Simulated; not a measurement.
# CH3BN2: one molecule under many settings

How do the results and run time of CH3BN2 respond when the settings are drawn wide?

Program: an electronic-structure code, Gaussian basis. Level of theory: the settings change from run to run. These are calculated values, not measurements.

**1. The geometry**

The geometry comes from an earlier relaxation with PBE0-D4 in a triple-zeta def2 set; it is a stationary point, not always the lowest conformer.

SMILES `NB1C=N1`, 7 atoms, charge 0, spin multiplicity 1.

Atoms are counted from 1 here; the program's logs count them from 0.

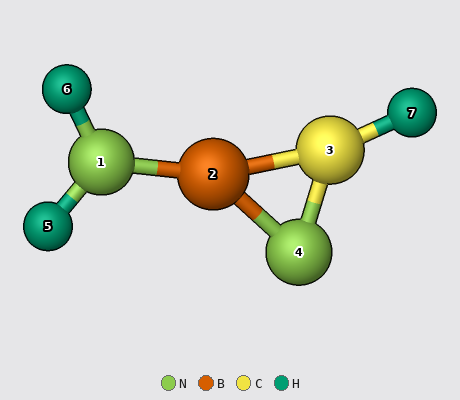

The structure; nitrogen green, boron orange, carbon yellow, hydrogen teal; atoms are numbered from 1 in the order of the file.

**2. B3LYP/ANO-RCC-VTZP**

This run has high accuracy.

File in.yaml:

```yaml
crystal:
  periodic: [false, false, false]
  atoms:
    - {symbol: N, position_ang: [-0.734866, 1.091842, 0.109685]}
    - {symbol: B, position_ang: [-0.038021, -0.093624, -0.037374]}
    - {symbol: C, position_ang: [1.031636, -1.074089, -0.054021]}
    - {symbol: N, position_ang: [-0.144037, -1.487572, -0.407243]}
    - {symbol: H, position_ang: [-1.718994, 1.164105, -0.081733]}
    - {symbol: H, position_ang: [-0.306847, 1.947033, 0.413843]}
    - {symbol: H, position_ang: [1.972331, -1.615696, 0.011243]}
basis:
  gaussian: {orbitals: ANO-RCC-VTZP}
hamiltonian: {xc: {name: B3LYP}}
accuracy: high
```

Launch:

```
dft run in.yaml --threads 2 --pin off --events-out ev --progress --plain --max-ram 4352MiB
```

The log of the run:

```text
Functional definition: B3LYP
  name "B3LYP"
  cite "Stephens, Devlin, Chabalowski & Frisch, J. Phys. Chem. 98, 11623 (1994) doi:10.1021/j100096a001"
  cite "Becke, Phys. Rev. A 38, 3098 (1988) doi:10.1103/PhysRevA.38.3098"
  cite "Lee, Yang & Parr, Phys. Rev. B 37, 785 (1988) doi:10.1103/PhysRevB.37.785"
  cite "Vosko, Wilk & Nusair, Can. J. Phys. 58, 1200 (1980) doi:10.1139/p80-159"
  parameter a0 = 0.2
  parameter ax = 0.72
  parameter ac = 0.81
  exchange = (1 - a0 - ax)*slater_x + ax*b88_x + a0*exact_x
  correlation = (1 - ac)*vwn_rpa_c + ac*lyp_c
3035 factors; integrals over basis functions are off by at most 2.8e-9 eV
mean field evaluation 1: about -4736.8409 eV, gradient 7.0e1 eV
mean field evaluation 2: about -4727.5216 eV, gradient 9.3e1 eV
mean field evaluation 4: about -4746.2935 eV, gradient 7.1e0 eV
mean field evaluation 8: about -4746.3928 eV, gradient 2.6e-1 eV
mean field evaluation 16: about -4746.3930 eV, gradient 3.4e-6 eV
mean field -4746.39297499 eV, -174.4267246101 hartree, gradient 2.3e-8 eV, S^2 0.000000; 0 other end points of the search recorded, 0 dependent functions left out
reference -4746.39301864 eV, -174.4267262142 hartree; 14, 14 occupied and 148, 148 virtual orbitals, 3035 factors
Total energy: -4746.39301864 eV, -174.4267262142 hartree
Relativity: scalar
```

It took 53 s on 2 threads of Arm Neoverse V1, shared host; peak memory 0.73 GiB.

**3. B97/STO-3G**

Edit in.yaml of step 2 so:

```diff
@@ -11,4 +11,4 @@
 basis:
-  gaussian: {orbitals: ANO-RCC-VTZP}
-hamiltonian: {xc: {name: B3LYP}}
-accuracy: high
+  gaussian: {orbitals: STO-3G}
+hamiltonian: {xc: {name: B97}}
+output: {forces: true}
```

Launched as before.

The log of the run, cut to the lines that bear on the results:

```text
Functional definition: B97
  name "B97"
  cite "Becke, J. Chem. Phys. 107, 8554 (1997) doi:10.1063/1.475007"
[...]
      + integral(e_c_pw_opposite_spin*poly(b97_u_opposite, cos0, cos1, cos2))
313 factors; integrals over basis functions are off by at most 6.4e-5 eV
[...]
mean field -4679.55126767 eV, -171.9703371730 hartree, gradient 9.2e-6 eV, S^2 0.000000; 0 other end points of the search recorded, 0 dependent functions left out
[...]
reference -4679.55127939 eV, -171.9703376039 hartree; 14, 14 occupied and 9, 9 virtual orbitals, 313 factors
Total energy: -4679.55127939 eV, -171.9703376039 hartree
Atom 0 at    -0.734866     1.091842     0.109685 Å, force     1.209981    -1.891870    -0.213862 eV/Å
Atom 1 at    -0.038021    -0.093624    -0.037374 Å, force     0.159334     1.936843     0.516439 eV/Å
Atom 2 at     1.031636    -1.074089    -0.054021 Å, force     3.186820     1.657588     1.091243 eV/Å
Atom 3 at    -0.144037    -1.487572    -0.407243 Å, force    -4.129673    -3.441458    -1.736295 eV/Å
Atom 4 at    -1.718994     1.164105    -0.081733 Å, force    -1.758935     0.235164    -0.315730 eV/Å
Atom 5 at    -0.306847     1.947033     0.413843 Å, force     0.690953     1.665658     0.562052 eV/Å
Atom 6 at     1.972331    -1.615696     0.011243 Å, force     0.641519    -0.161925     0.096152 eV/Å
Dipole moment:     0.036175     0.512260     0.135335 e Å
```

It took 1.1 s on 2 threads of Arm Neoverse V1, shared host.

Largest force 5.649 eV/Å, dipole 2.55 D.

**4. wPBEh/STO-3G**

Options: high accuracy.

Edit in.yaml of step 3 so:

```diff
@@ -12,3 +12,4 @@
   gaussian: {orbitals: STO-3G}
-hamiltonian: {xc: {name: B97}}
+hamiltonian: {xc: {name: wPBEh}}
+accuracy: high
 output: {forces: true}
```

Launched as before.

The log of the run, cut to the lines that bear on the results:

```text
Functional definition: wPBEh
  name "wPBEh"
  cite "Heyd, Scuseria & Ernzerhof, J. Chem. Phys. 118, 8207 (2003) doi:10.1063/1.1564060"
  cite "Krukau, Vydrov, Izmaylov & Scuseria, J. Chem. Phys. 125, 224106 (2006) doi:10.1063/1.2404663"
  cite "Heyd & Scuseria, J. Chem. Phys. 120, 7274 (2004) doi:10.1063/1.1668634"
  cite "Ernzerhof & Perdew, J. Chem. Phys. 109, 3313 (1998) doi:10.1063/1.476928"
  cite "Perdew, Burke & Ernzerhof, Phys. Rev. Lett. 77, 3865 (1996) doi:10.1103/PhysRevLett.77.3865"
  parent pbe
[...]
445 factors; integrals over basis functions are off by at most 2.0e-8 eV
65 factors; integrals over basis functions are off by at most 4.8e-10 eV
[...]
mean field -4675.89436494 eV, -171.8359484763 hartree, gradient 2.5e-8 eV, S^2 0.000000; 0 other end points of the search recorded, 0 dependent functions left out
[...]
reference -4675.89436704 eV, -171.8359485537 hartree; 14, 14 occupied and 9, 9 virtual orbitals, 445 factors
Total energy: -4675.89436704 eV, -171.8359485537 hartree
Atom 0 at    -0.734866     1.091842     0.109685 Å, force     1.236774    -1.956099    -0.224159 eV/Å
Atom 1 at    -0.038021    -0.093624    -0.037374 Å, force     0.236971     1.786350     0.495464 eV/Å
Atom 2 at     1.031636    -1.074089    -0.054021 Å, force     2.665510     1.639717     0.975851 eV/Å
Atom 3 at    -0.144037    -1.487572    -0.407243 Å, force    -3.735983    -3.066222    -1.559021 eV/Å
Atom 4 at    -1.718994     1.164105    -0.081733 Å, force    -1.528792     0.202702    -0.274844 eV/Å
Atom 5 at    -0.306847     1.947033     0.413843 Å, force     0.606271     1.455948     0.491782 eV/Å
Atom 6 at     1.972331    -1.615696     0.011243 Å, force     0.519249    -0.062395     0.094927 eV/Å
Dipole moment:     0.039025     0.508147     0.134917 e Å
```

Wall time 1.4 s (2 threads of Arm Neoverse V1, shared host).

Largest force 5.078 eV/Å, dipole 2.53 D.

**5. B3LYP5/def2-TZVPP**

Options: density fitting with def2-universal-jkfit, the search for lower states set to off.

Edit in.yaml of step 4 so:

```diff
@@ -11,5 +11,5 @@
 basis:
-  gaussian: {orbitals: STO-3G}
-hamiltonian: {xc: {name: wPBEh}}
-accuracy: high
+  gaussian: {orbitals: def2-TZVPP, fitting: {mean_field: def2-universal-jkfit}}
+hamiltonian: {xc: {name: B3LYP5}}
+scf: {lower_state_search: off}
 output: {forces: true}
```

Launched as before.

The log of the run, cut to the lines that bear on the results:

```text
Functional definition: B3LYP5
  name "B3LYP5"
  cite "Stephens, Devlin, Chabalowski & Frisch, J. Phys. Chem. 98, 11623 (1994) doi:10.1021/j100096a001"
  cite "Becke, Phys. Rev. A 38, 3098 (1988) doi:10.1103/PhysRevA.38.3098"
  cite "Lee, Yang & Parr, Phys. Rev. B 37, 785 (1988) doi:10.1103/PhysRevB.37.785"
  cite "Vosko, Wilk & Nusair, Can. J. Phys. 58, 1200 (1980) doi:10.1139/p80-159"
[...]
358 factors; integrals over basis functions are off by at most 8.9e-1 eV
[...]
mean field -4741.17067349 eV, -174.2348085700 hartree, gradient 3.4e-6 eV, S^2 0.000000; 0 other end points of the search recorded, 0 dependent functions left out
[...]
reference -4741.17090511 eV, -174.2348170817 hartree; 14, 14 occupied and 152, 152 virtual orbitals, 358 factors
Total energy: -4741.17090511 eV, -174.2348170817 hartree
Atom 0 at    -0.734866     1.091842     0.109685 Å, force    -0.024629     0.060436     0.009830 eV/Å
Atom 1 at    -0.038021    -0.093624    -0.037374 Å, force     0.003132     0.015401     0.004466 eV/Å
Atom 2 at     1.031636    -1.074089    -0.054021 Å, force     0.212514    -0.054027     0.031814 eV/Å
Atom 3 at    -0.144037    -1.487572    -0.407243 Å, force    -0.106946    -0.113798    -0.051101 eV/Å
Atom 4 at    -1.718994     1.164105    -0.081733 Å, force    -0.033183     0.025343    -0.000762 eV/Å
Atom 5 at    -0.306847     1.947033     0.413843 Å, force    -0.009297     0.039236     0.007806 eV/Å
Atom 6 at     1.972331    -1.615696     0.011243 Å, force    -0.041591     0.027409    -0.002054 eV/Å
Dipole moment:     0.099803     0.512083     0.148832 e Å
Checks for a lower state left out: stability, starts, cluster_reference, orbital_swaps, neighbouring_geometries, increment
```

Wall time 1.1 s (2 threads of Arm Neoverse V1, shared host).

Largest force 0.222 eV/Å, dipole 2.61 D.

**6. RPA/pcseg-2**

Set apart from the defaults: multiplicity 3, restricted open-shell orbitals, relativity set to scalar.

Edit in.yaml of step 5 so:

```diff
@@ -11,5 +11,5 @@
 basis:
-  gaussian: {orbitals: def2-TZVPP, fitting: {mean_field: def2-universal-jkfit}}
-hamiltonian: {xc: {name: B3LYP5}}
-scf: {lower_state_search: off}
-output: {forces: true}
+  gaussian: {orbitals: pcseg-2}
+magnetization: {spin_polarized: false, initial_magnetization: 2}
+hamiltonian: {xc: {name: HSE06}, pseudopotentials: {relativity: scalar}}
+correlation: {method: rpa}
```

Same command.

The log of the run, cut to the lines that bear on the results:

```text
Functional definition: HSE06
  name "HSE06"
  cite "Heyd, Scuseria & Ernzerhof, J. Chem. Phys. 118, 8207 (2003) doi:10.1063/1.1564060"
  cite "Krukau, Vydrov, Izmaylov & Scuseria, J. Chem. Phys. 125, 224106 (2006) doi:10.1063/1.2404663"
  cite "Heyd & Scuseria, J. Chem. Phys. 120, 7274 (2004) doi:10.1063/1.1668634"
  cite "Ernzerhof & Perdew, J. Chem. Phys. 109, 3313 (1998) doi:10.1063/1.476928"
  cite "Perdew, Burke & Ernzerhof, Phys. Rev. Lett. 77, 3865 (1996) doi:10.1103/PhysRevLett.77.3865"
  parent pbe
[...]
  # The whole range is PBE's own exchange, as in plane waves. The composition of these papers is wPBEh.
[...]
969 factors; integrals over basis functions are off by at most 1.2e-3 eV
69 factors; integrals over basis functions are off by at most 6.0e-7 eV
[...]
mean field -4736.46311657 eV, -174.0618090440 hartree, gradient 4.9e-6 eV, S^2 2.000000; 1 other end points of the search recorded, 0 dependent functions left out
[...]
4 core orbitals not correlated: weight in the atoms' cores, before any rotation towards them, 1.000 or more for the frozen orbitals, at most 0.000 for the correlated occupied ones
reference -4712.81722631 eV, -173.1928386047 hartree; 11, 9 occupied and 147, 149 virtual orbitals, 969 factors
Total energy: -4738.23311284 eV, -174.1268552073 hartree
Relativity: scalar
```

Run time: 9 s. Hardware: 2 threads of Arm Neoverse V1, shared host; peak memory 0.36 GiB.

**7. PBE/cc-pVDZ**

Set apart from the defaults: D4 dispersion, high accuracy.

Edit in.yaml of step 6 so:

```diff
@@ -11,5 +11,5 @@
 basis:
-  gaussian: {orbitals: pcseg-2}
-magnetization: {spin_polarized: false, initial_magnetization: 2}
-hamiltonian: {xc: {name: HSE06}, pseudopotentials: {relativity: scalar}}
-correlation: {method: rpa}
+  gaussian: {orbitals: cc-pVDZ}
+hamiltonian: {xc: {name: PBE}, dispersion: d4}
+accuracy: high
+output: {forces: true}
```

Launched as before.

The log of the run, cut to the lines that bear on the results:

```text
Functional definition: PBE
  name "PBE"
  cite "Perdew, Burke & Ernzerhof, Phys. Rev. Lett. 77, 3865 (1996) doi:10.1103/PhysRevLett.77.3865"
  parent pbe
[...]
1623 factors; integrals over basis functions are off by at most 3.2e-9 eV
[...]
mean field -4736.05972415 eV, -174.0469846460 hartree, gradient 9.4e-9 eV, S^2 0.000000; 0 other end points of the search recorded, 0 dependent functions left out
[...]
reference -4736.05972702 eV, -174.0469847515 hartree; 14, 14 occupied and 57, 57 virtual orbitals, 1623 factors
Total energy: -4736.16054927 eV, -174.0506899009 hartree
Atom 0 at    -0.734866     1.091842     0.109685 Å, force     0.190640    -0.311654    -0.037075 eV/Å
Atom 1 at    -0.038021    -0.093624    -0.037374 Å, force    -0.133938     0.811676     0.173694 eV/Å
Atom 2 at     1.031636    -1.074089    -0.054021 Å, force     0.920722     0.355765     0.284621 eV/Å
Atom 3 at    -0.144037    -1.487572    -0.407243 Å, force    -1.157022    -1.148663    -0.532412 eV/Å
Atom 4 at    -1.718994     1.164105    -0.081733 Å, force    -0.665988     0.055596    -0.127886 eV/Å
Atom 5 at    -0.306847     1.947033     0.413843 Å, force     0.276460     0.573319     0.201687 eV/Å
Atom 6 at     1.972331    -1.615696     0.011243 Å, force     0.569128    -0.336038     0.037371 eV/Å
Dipole moment:     0.042274     0.495256     0.132396 e Å
```

It took 2.6 s on 2 threads of Arm Neoverse V1, shared host.

Largest force 1.715 eV/Å, dipole 2.47 D.

**8. rPW86-PBE/STO-3G**

Set apart from the defaults: charge +1, multiplicity 2, restricted open-shell orbitals, density fitting with cc-pVTZ-jkfit, D3(BJ) with three-body dispersion, high accuracy, the search for lower states set to full.

Edit in.yaml of step 7 so:

```diff
@@ -11,5 +11,8 @@
 basis:
-  gaussian: {orbitals: cc-pVDZ}
-hamiltonian: {xc: {name: PBE}, dispersion: d4}
+  gaussian: {orbitals: STO-3G, fitting: {mean_field: cc-pVTZ-jkfit}}
+total_charge: 1
+magnetization: {spin_polarized: false, initial_magnetization: 1}
+hamiltonian: {xc: {name: rPW86-PBE}, dispersion: d3bjatm}
 accuracy: high
+scf: {lower_state_search: full}
 output: {forces: true}
```

Same command.

The log of the run, cut to the lines that bear on the results:

```text
Functional definition: rPW86-PBE
  name "rPW86-PBE"
  cite "Murray, Lee & Langreth, J. Chem. Theory Comput. 5, 2754 (2009) doi:10.1021/ct900365q"
  cite "Perdew, Burke & Ernzerhof, Phys. Rev. Lett. 77, 3865 (1996) doi:10.1103/PhysRevLett.77.3865"
  parent pbe
[...]
406 factors; integrals over basis functions are off by at most 8.0e-4 eV
[...]
mean field -4682.47261897 eV, -172.0776948531 hartree, gradient 7.7e-9 eV, S^2 0.750000; 13 other end points of the search recorded, 0 dependent functions left out
[...]
reference -4682.47262669 eV, -172.0776951368 hartree; 14, 13 occupied and 9, 10 virtual orbitals, 406 factors
Total energy: -4682.57656398 eV, -172.0815147619 hartree
Atom 0 at    -0.734866     1.091842     0.109685 Å, force     2.110569    -2.943800    -0.355236 eV/Å
Atom 1 at    -0.038021    -0.093624    -0.037374 Å, force    -4.165420     6.284249     0.896660 eV/Å
Atom 2 at     1.031636    -1.074089    -0.054021 Å, force     4.281487    -3.021625     0.319011 eV/Å
Atom 3 at    -0.144037    -1.487572    -0.407243 Å, force    -2.342962    -2.762574    -1.706530 eV/Å
Atom 4 at    -1.718994     1.164105    -0.081733 Å, force    -2.687857     0.084113    -0.130014 eV/Å
Atom 5 at    -0.306847     1.947033     0.413843 Å, force     1.187767     2.440089     0.487509 eV/Å
Atom 6 at     1.972331    -1.615696     0.011243 Å, force     1.616415    -0.080453     0.488600 eV/Å
Dipole moment:     0.168552     0.241796     0.109162 e Å
```

It took 14 s on 2 threads of Arm Neoverse V1, shared host; peak memory 0.35 GiB.

Largest force 7.593 eV/Å.

**9. PBE/aug-pcseg-2**

Set apart from the defaults: D4 dispersion.

Edit in.yaml of step 8 so:

```diff
@@ -11,8 +11,3 @@
 basis:
-  gaussian: {orbitals: STO-3G, fitting: {mean_field: cc-pVTZ-jkfit}}
-total_charge: 1
-magnetization: {spin_polarized: false, initial_magnetization: 1}
-hamiltonian: {xc: {name: rPW86-PBE}, dispersion: d3bjatm}
-accuracy: high
-scf: {lower_state_search: full}
-output: {forces: true}
+  gaussian: {orbitals: aug-pcseg-2}
+hamiltonian: {xc: {name: PBE}, dispersion: d4}
```

Launched as before.

The log of the run:

```text
Functional definition: PBE
  name "PBE"
  cite "Perdew, Burke & Ernzerhof, Phys. Rev. Lett. 77, 3865 (1996) doi:10.1103/PhysRevLett.77.3865"
  parent pbe
  parameter kappa = 0.804
  parameter beta = 0.06672455060314922
  exchange = pbe_x(kappa = kappa, mu = beta*pi^2/3)
  correlation = pbe_c(beta = beta)
947 factors; their error is unknown
mean field evaluation 1: about -4723.7500 eV, gradient 8.3e1 eV
mean field evaluation 2: about -4688.6339 eV, gradient 1.4e2 eV
mean field evaluation 4: about -4736.7222 eV, gradient 2.4e1 eV
mean field evaluation 8: about -4737.9140 eV, gradient 1.9e-1 eV
mean field evaluation 16: about -4737.8643 eV, gradient 1.4e-4 eV
mean field -4737.86433398 eV, -174.1133028340 hartree, gradient 3.2e-5 eV, S^2 0.000000; 0 other end points of the search recorded, 0 dependent functions left out
reference -4737.86439316 eV, -174.1133050088 hartree; 14, 14 occupied and 239, 239 virtual orbitals, 947 factors
Total energy: -4737.96521541 eV, -174.1170101581 hartree
```

It took 3.1 s on 2 threads of Arm Neoverse V1, shared host; peak memory 0.27 GiB.

**10. PBE0-DH/pcseg-2**

Edit in.yaml of step 9 so:

```diff
@@ -11,3 +11,3 @@
 basis:
-  gaussian: {orbitals: aug-pcseg-2}
-hamiltonian: {xc: {name: PBE}, dispersion: d4}
+  gaussian: {orbitals: pcseg-2}
+hamiltonian: {xc: {name: PBE0-DH}}
```

Launched as before.

The log of the run, cut to the lines that bear on the results:

```text
Functional definition: PBE0-DH
  name "PBE0-DH"
  cite "Brémond & Adamo, J. Chem. Phys. 135, 024106 (2011) doi:10.1063/1.3604569"
  cite "Perdew, Burke & Ernzerhof, Phys. Rev. Lett. 77, 3865 (1996) doi:10.1103/PhysRevLett.77.3865"
[...]
969 factors; integrals over basis functions are off by at most 1.2e-3 eV
[...]
mean field -4735.30671224 eV, -174.0193119686 hartree, gradient 2.5e-6 eV, S^2 0.000000; 0 other end points of the search recorded, 0 dependent functions left out
4 core orbitals not correlated: weight in the atoms' cores, before any rotation towards them, 1.000 or more for the frozen orbitals, at most 0.000 for the correlated occupied ones
reference -4735.30673292 eV, -174.0193127288 hartree; 10, 10 occupied and 148, 148 virtual orbitals, 969 factors
second order -21.31143283 eV of doubles, -0.00000000 eV of singles
Total energy: -4737.97066203 eV, -174.1172103177 hartree
```

It took 2.9 s on 2 threads of Arm Neoverse V1, shared host; peak memory 0.25 GiB.

**11. All runs side by side**

```
             level  charge  multiplicity  geometry  functions  energy (eV)   time
B3LYP/ANO-RCC-VTZP       0             1   relaxed        162    -4746.393   53 s
        B97/STO-3G       0             1   relaxed         23    -4679.551  1.1 s
      wPBEh/STO-3G       0             1   relaxed         23    -4675.894  1.4 s
 B3LYP5/def2-TZVPP       0             1   relaxed        166    -4741.171  1.1 s
       RPA/pcseg-2       0             3   relaxed        162    -4738.233    9 s
       PBE/cc-pVDZ       0             1   relaxed         71    -4736.161  2.6 s
  rPW86-PBE/STO-3G       1             2   relaxed         23    -4682.577   14 s
   PBE/aug-pcseg-2       0             1   relaxed        253    -4737.965  3.1 s
   PBE0-DH/pcseg-2       0             1   relaxed        162    -4737.971  2.9 s
```

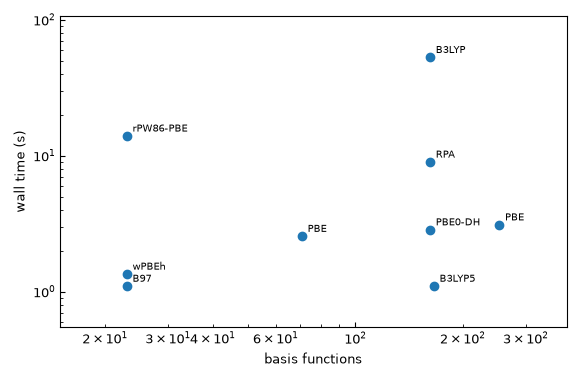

Wall time against the number of basis functions (shared host).

**12. Outcome**

| quantity | value |
| --- | --- |
| runs | 9 |
| quickest | B97/STO-3G, 1.1 s |
| slowest | B3LYP/ANO-RCC-VTZP, 53 s |
| spread of total energies, same state and geometry | 70.5 eV |
| dipole, same state and geometry | 2.47 to 2.61 D |

B3LYP/ANO-RCC-VTZP took 48 times as long as B97/STO-3G. The jobs differ in tasks and options as well as level. Total energies at one charge and spin differ by 70 eV between levels, so only differences within one level mean anything. At the PBE0-D4/def2-TZVP geometry and in the same state, runs without warnings or point charges leave forces up to 5.65 eV/Å (B97/STO-3G). At that geometry and state the dipole changes by 5 % between the lowest and highest value.
